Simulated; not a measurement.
## Single-point calculation of Al$_{2}$Ru (part 1 of 2)

- system: Al$_{2}$Ru (slab, 24 atoms in the cell)
- method: DFT PBE, scalar-relativistic, plane waves, PAW, no spin polarisation

The structure derives from a Materials Project entry. It belongs to a series of runs on one base structure; here: (2 1 1) slab cut from the bulk. Figures and captions count atoms from 1; the log counts them from 0 in places.

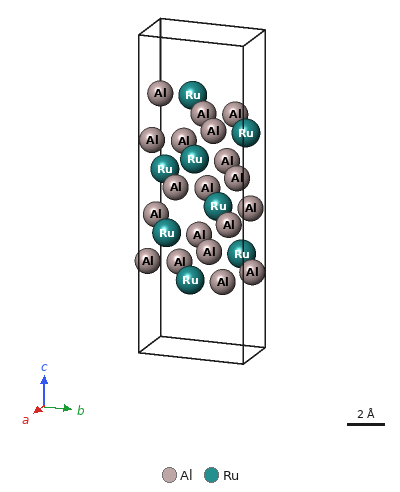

*The input geometry (spheres-only view of the cell of the calculation, with the vacuum cut short, seen slightly off an axis). An atom can appear more than once, as a periodic image.*

**Input file**
```yaml
crystal:
  lattice:
    - [4.7869113573, 0.0, 0.0]
    - [1.6782174985, 6.3197702191, 0.0]
    - [0.0, 0.0, 25.6733801631]
  atoms:
    - { symbol: Al, position: [0.1017169564, 0.6150215527, 0.2921313809] }
    - { symbol: Ru, position: [0.637639068, 0.4161310291, 0.310568105] }
    - { symbol: Al, position: [0.1735611795, 0.2172405055, 0.329004829] }
    - { symbol: Al, position: [0.7393560244, 0.0311525819, 0.3462547795] }
    - { symbol: Ru, position: [0.2752781359, 0.8322620583, 0.3646915035] }
    - { symbol: Al, position: [0.8112002475, 0.6333715346, 0.3831282276] }
    - { symbol: Al, position: [0.3769950923, 0.447283611, 0.4003781781] }
    - { symbol: Ru, position: [0.9129172039, 0.2483930874, 0.4188149021] }
    - { symbol: Al, position: [0.4488393154, 0.0495025638, 0.4372516261] }
    - { symbol: Al, position: [0.0146341603, 0.8634146401, 0.4545015767] }
    - { symbol: Ru, position: [0.5505562718, 0.6645241165, 0.4729383007] }
    - { symbol: Al, position: [0.0864783834, 0.4656335929, 0.4913750247] }
    - { symbol: Al, position: [0.6522732282, 0.2795456692, 0.5086249753] }
    - { symbol: Ru, position: [0.1881953398, 0.0806551456, 0.5270616993] }
    - { symbol: Al, position: [0.7241174514, 0.881764622, 0.5454984233] }
    - { symbol: Al, position: [0.2899122962, 0.6956766984, 0.5627483739] }
    - { symbol: Ru, position: [0.8258344078, 0.4967861748, 0.5811850979] }
    - { symbol: Al, position: [0.3617565193, 0.2978956511, 0.5996218219] }
    - { symbol: Al, position: [0.9275513642, 0.1118077275, 0.6168717724] }
    - { symbol: Ru, position: [0.4634734757, 0.9129172039, 0.6353084965] }
    - { symbol: Al, position: [0.9993955873, 0.7140266803, 0.6537452205] }
    - { symbol: Al, position: [0.5651904321, 0.5279387566, 0.670995171] }
    - { symbol: Ru, position: [0.1011125437, 0.329048233, 0.689431895] }
    - { symbol: Al, position: [0.6370346553, 0.1301577094, 0.7078686191] }
basis:
  ecutwfc: 420
kpoints:
  mp_grid: { grid: [8, 6, 1] }
hamiltonian:
  xc: pbe
scf:
  occupations: { method: gaussian, width: 0.1 }
output:
  forces: true
  stress: true
  eigenvalues: true
  write_density: true
  write_potential: true
  elf: true
  volumetric_format: npy
efield:
  axis: 3
  dipole_correction: true
  ramp_width: 0.04
```

Hardware: 2 threads of AMD EPYC (Zen 3), 32 GiB of memory available, shared host.

Launched with:
```bash
dft run input.yaml --threads 2 --pin off --max-ram 5120MiB --backend cpu --events-out ev --progress --plain --runs-dir out
```

**Output**
```
Engine: dft, x86_64-unknown-linux-gnu
Pseudopotentials: kind: paw
Pseudopotential: Al, paw, valence charge 3, recommended cutoff 420 eV (normal), Al.paw
Pseudopotential: Ru, paw, valence charge 16, recommended cutoff 420 eV (normal), Ru.paw
Functional definition: PBE
  parameter kappa = 0.804
  parameter beta = 0.06672455060314922
  exchange = pbe_x(kappa = kappa, mu = beta*pi^2/3)
  correlation = pbe_c(beta = beta)
Crystal: 24 atoms, lattice volume = 776.676 Å³
Basis set: ecut = 420 eV, 15097 PW (Γ), exchange–correlation on 64×90×360 points (8 copies of the dense FFT grid, shifted against one another)
Bands: 112, of which v1, the nominal top of the filled ones, is band 88 counted from 1 (87 counted from 0)
Symmetry: 1 space group operations
k-points: 26 of 48 (time reversal used)
Non-local potential: Al, projectors of the file, l = 0: 2, l = 1: 2, l = 2: 1
Non-local potential: Ru, projectors of the file, l = 0: 3, l = 1: 2, l = 2: 2, l = 3: 1
PAW form: soft (Blöchl's): semilocal exchange-correlation on the pseudo side does not see the compensation charge
PAW one-centre angular grid: Al, 110 points (default); XC on 64 Gauss nodes
PAW one-centre angular grid: Ru, 590 points (default); XC on 64 Gauss nodes
Initial density: superposition of atomic densities (neutral atoms: chi_scale 0, normalization atom), corrected by the library's trained network
Initial wavefunctions: pseudopotential atomic-orbital guess
Functional: x = pbe(κ = 0.804, μ = 0.2195149727645171), c = pbe(β = 0.06672455060314922)
SCF iter   1: F=—  HF=-55637.396327 eV  |F-HF|=—  |Δ(HF+E_count)|=         —  Δρ=4.52e-3  dr2=1.70e-1  ethr=1.77e-3  p=-0.000 e·Å  D=-1.72e-13 V/Å  ΔV_dip=0.00 eV  dr2_dipole=6.74e-8  V_vac-E_F(+/−)=4.38/4.38 eV  ⟨swp⟩=8.8  Hψ=14799  notcnv=0  defer=53
efield: sawtooth ramp at fractional position 0.9800 (placed from the atoms, in the widest stretch of the axis that holds none; the zero of the levels goes with the place), width 0.0400; the density the first Hamiltonian is built on has a dipole p = -0.000 e·Å; the dipole correction subtracts the counter field D = -1.72e-13 V/Å, which shifts the + side's vacuum level by +0.00 eV against the − side's; the planar-averaged density in the ramp window peaks in size at 1.9e-5 e/Å³
preconditioner: auto → LDOS  [metal: Δε(μ)=0.023 eV  Ē_g=5.664 eV  σ=0.100 eV  W_gap=0.13  n_scr=136 (ndim 8)  ℏωp=14.1 eV  f_vac=0.477  D(μ)=8.29/eV (n_scr^D=30)  β→1.0]
SCF iter   2: F=—  HF=-55637.391205 eV  |F-HF|=—  |Δ(HF+E_count)|=   5.12e-3  Δρ=3.31e-3  dr2=1.25e-1  ethr=9.63e-5  p=-0.000 e·Å  D=-7.69e-6 V/Å  ΔV_dip=0.00 eV  dr2_dipole=9.61e-8  V_vac-E_F(+/−)=4.26/4.26 eV  ⟨swp⟩=2.0  Hψ=5111  notcnv=0  defer=278
SCF iter   3: F=—  HF=-55637.381120 eV  |F-HF|=—  |Δ(HF+E_count)|=   1.01e-2  Δρ=1.46e-3  dr2=3.19e-2  ethr=7.10e-5  p=-0.000 e·Å  D=-4.00e-6 V/Å  ΔV_dip=0.00 eV  dr2_dipole=1.24e-7  V_vac-E_F(+/−)=4.29/4.29 eV  ⟨swp⟩=2.0  Hψ=3831  notcnv=0  defer=278
SCF iter   4: F=—  HF=-55637.378058 eV  |F-HF|=—  |Δ(HF+E_count)|=   3.06e-3  Δρ=4.62e-4  dr2=3.26e-3  ethr=1.81e-5  p=-0.000 e·Å  D=-1.63e-6 V/Å  ΔV_dip=0.00 eV  dr2_dipole=7.21e-8  V_vac-E_F(+/−)=4.28/4.28 eV  ⟨swp⟩=2.0  Hψ=3779  notcnv=0  defer=278
SCF iter   5: F=—  HF=-55637.377862 eV  |F-HF|=—  |Δ(HF+E_count)|=   1.96e-4  Δρ=1.82e-4  dr2=4.21e-4  ethr=1.85e-6  p=-0.000 e·Å  D=-5.77e-7 V/Å  ΔV_dip=0.00 eV  dr2_dipole=1.84e-8  V_vac-E_F(+/−)=4.27/4.27 eV  ⟨swp⟩=2.0  Hψ=3837  notcnv=0  defer=278
SCF iter   6: F=—  HF=-55637.377909 eV  |F-HF|=—  |Δ(HF+E_count)|=   4.71e-5  Δρ=6.56e-5  dr2=5.00e-5  ethr=2.39e-7  p=0.000 e·Å  D=1.03e-7 V/Å  ΔV_dip=-0.00 eV  dr2_dipole=6.04e-9  V_vac-E_F(+/−)=4.27/4.27 eV  ⟨swp⟩=2.4  Hψ=4199  notcnv=0  defer=278
SCF iter   7: F=—  HF=-55637.378041 eV  |F-HF|=—  |Δ(HF+E_count)|=   1.32e-4  Δρ=3.37e-5  dr2=1.87e-5  ethr=2.84e-8  p=0.000 e·Å  D=2.58e-7 V/Å  ΔV_dip=-0.00 eV  dr2_dipole=4.43e-9  V_vac-E_F(+/−)=4.27/4.27 eV  ⟨swp⟩=2.1  Hψ=4336  notcnv=0  defer=103
SCF iter   8: F=—  HF=-55637.378042 eV  |F-HF|=—  |Δ(HF+E_count)|=   1.09e-6  Δρ=8.99e-6  dr2=9.67e-7  ethr=1.06e-8  p=0.000 e·Å  D=1.54e-7 V/Å  ΔV_dip=-0.00 eV  dr2_dipole=8.67e-10  V_vac-E_F(+/−)=4.26/4.26 eV  ⟨swp⟩=2.0  Hψ=3794  notcnv=0  defer=103
SCF iter   9: F=—  HF=-55637.378043 eV  |F-HF|=—  |Δ(HF+E_count)|=   4.25e-7  Δρ=3.30e-6  dr2=1.28e-7  ethr=5.50e-10  p=-0.000 e·Å  D=-3.78e-9 V/Å  ΔV_dip=0.00 eV  dr2_dipole=3.74e-11  V_vac-E_F(+/−)=4.26/4.26 eV  ⟨swp⟩=3.1  Hψ=5007  notcnv=0  defer=103
SCF iter  10: F=-55637.378043 eV  HF=-55637.378043 eV  |F-HF|=2.82e-8  |Δ(HF+E_count)|=   1.70e-7  Δρ=1.78e-6  dr2=4.64e-8  ethr=5.68e-11  p=0.000 e·Å  D=2.87e-8 V/Å  ΔV_dip=-0.00 eV  dr2_dipole=1.64e-12  V_vac-E_F(+/−)=4.26/4.26 eV  ⟨swp⟩=25.3  Hψ=26272  notcnv=0
SCF 1 converged in 10 iterations: F = -55637.378043 eV  dr2 = 4.64e-8
  greatest PAW one-centre occupation: 0.999 electrons in one spin orbital (limit 2), on the Ru atom at site 1 (counted from 0), in its partial waves of l = 0
```

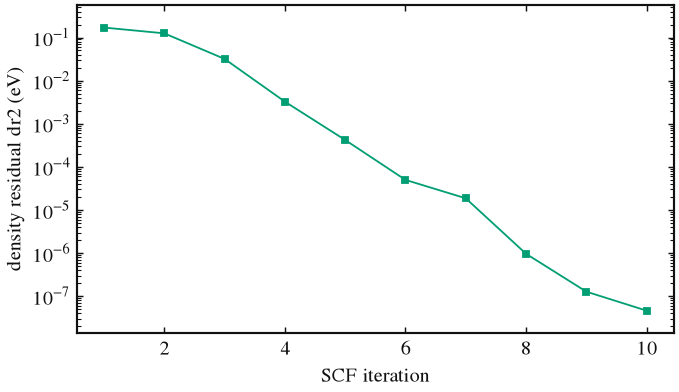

*Convergence of the self-consistent field: density residual dr2 against the SCF iteration.*

The residual falls at every step.

```
WARN: The output density's exchange-correlation potential varies sharply where the density is thin. Do not read a vacuum level from v_tot or v_xc, or from such a field of the output density. On a cell that repeats whose density bears no net charge and no dipole along the vacuum's axis use v_es (v_loc + v_h of the components); under efield.dipole_correction with no amplitude use v_es + v_field, which holds any external_charges[].barrier, or the levels of the report's work_function block, which leave it out; under a non-zero efield.amplitude the vacuum is tilted and has no level; on a cell that repeats and bears such a dipole with no correction it is tilted too, and efield.dipole_correction with no amplitude gives each side of its ramp a level where efield: is served; in a cell that repeats whose density bears a net charge (total_charge, or a fill off its count) it is curved and has none; of a slab under crystal.periodic whose density bears no net charge use v_es, which has a level on each side, short of where the two are joined; of another it falls or rises all the way out and has none; of a slab beside external_charges read slab_vacuum_level instead, which it has where they leave it neutral. The grid or the basis barely resolves most such structure, and the values can differ between equally converged runs; as a rule a tighter scf.convergence.dr2_threshold does not remove it. Where the density itself ripples (under the LDA too) a higher basis.ecutwfc lessens it. The files hold the spikes' plane waves up to the density's cutoff. Files: v_tot_of_output_density and the like, and their columns of v_z.tsv (output.write_potential); v_xc_of_output_density and the like, and their columns of v_comp_z.tsv (output.write_potential_components). Measured: with its Gaussian average of σ = 0.25 Å subtracted twice, the exchange-correlation potential is over 0.1 eV at 51 of the grid points where the equally averaged density (valence and model cores) is under 1e-3 e/Å³, and 0.233 eV at the most among them, at an averaged density of 2.9e-8 e/Å³. The input density's (outcome.potential() and, of a run that writes arrays, v_tot and v_xc) is over 0.1 eV, so measured, at 13 points of its own thin density, 0.121 eV at the most. See output.write_potential in the manual, Limitations
SCF converged after 10 iterations
Free energy (F): -55637.378043 eV
Harris-Foulkes:  -55637.378043 eV  (|F-HF|=2.82e-8)
Internal energy: -55637.333800 eV  (E = F + TS)
E sigma→0 (E₀):  -55637.355921 eV
Entropy (-TS):   -0.044243 eV (-1.843 meV/atom)
Fermi energy:    3.511027 eV
Dipole field:    D = -0.000001 V/Å  (p = -0.000004 e·Å, saw-weighted, corrected)
Work function:   Φ+ = 4.2643 eV   Φ− = 4.2643 eV
Levels:          The Fermi level and band energies are counted from a zero that moves with the ramp; work functions are not
--- Per-component energies (eV) ---
  E_band       = -2927.186453
  E_kinetic    = 4501.030281
  E_local      = -144526.900685  (includes V_loc(G=0)·N_el)
  E_nonlocal   = 2917.659782
  E_hartree    = 69201.392367
  E_xc         = -2162.631641
  E_vxc        = -2379.587872  (∫ρ·V_xc dr)
  E_paw        = -35170.991913  (= ΣΔE_a)
  E_vpaw       = -1842.143599  (= ΣTr[D̂ρ^β])
  E_aug_tail   = -0.001426  (compensation charges beyond the density's cutoff)
  E_efield     = 0.000000  (sawtooth field / dipole correction)
  E_vefield    = 0.000000  (∫n·V_field dr)
  E_ewald      = 49603.109435
  E_smearing   = -0.044243  (= −TS)
  E_closure    = -0.000000  (closes the sum)
  Σ components = -55637.378043   (vs F -55637.378043, Δ=0.00e0)
--- Forces (eV/Å), atoms counted from 1 ---
  atom   1  Al     0.08828469    -0.11799555     0.47895527
  atom   2  Ru     0.08685144     0.02426569     1.03694136
  atom   3  Al     0.11908825    -0.12999424    -0.40583678
  atom   4  Al    -0.07884042     0.05029044    -0.42904933
  atom   5  Ru    -0.44154518     0.25556648     0.04233495
  atom   6  Al    -0.32764349    -0.10513085    -0.44355857
  atom   7  Al     0.28051666     0.08652167    -0.31527183
  atom   8  Ru     0.02802545    -0.00432405     0.26382373
  atom   9  Al    -0.09074916    -0.02693237    -0.06618700
  atom  10  Al     0.17760169     0.03939455    -0.22368298
  atom  11  Ru     0.08425746    -0.03920561     0.13183337
  atom  12  Al    -0.07720444    -0.03759213     0.01137977
  atom  13  Al     0.07720167     0.03759402    -0.01137935
  atom  14  Ru    -0.08425858     0.03920446    -0.13183116
  atom  15  Al    -0.17760122    -0.03939564     0.22368387
  atom  16  Al     0.09074693     0.02693372     0.06618542
  atom  17  Ru    -0.02802341     0.00432515    -0.26382551
  atom  18  Al    -0.28051564    -0.08652451     0.31527187
  atom  19  Al     0.32764641     0.10513037     0.44355972
  atom  20  Ru     0.44154474    -0.25556354    -0.04233510
  atom  21  Al     0.07884233    -0.05028845     0.42904800
  atom  22  Al    -0.11908560     0.12999200     0.40583779
  atom  23  Ru    -0.08685305    -0.02427032    -1.03694008
  atom  24  Al    -0.08828336     0.11799542    -0.47895566
  max |Σ_I F_I| component: 4.20e-6 eV/Å
--- Stress (GPa, compression-positive) ---
       -3.279038      -0.614043       0.220009
       -0.614043      -1.686038       0.054562
        0.220009       0.054562      -0.993885
  P = ⅓ Tr σ = -1.9863 GPa (-19.863 kbar)
```

Time and hardware: the PBE single point behind this (24 atoms in its input) took 2.7 min (wall time) on 2 threads of AMD EPYC 7R43 (Zen 3). The machine was shared, and the program was a development build.
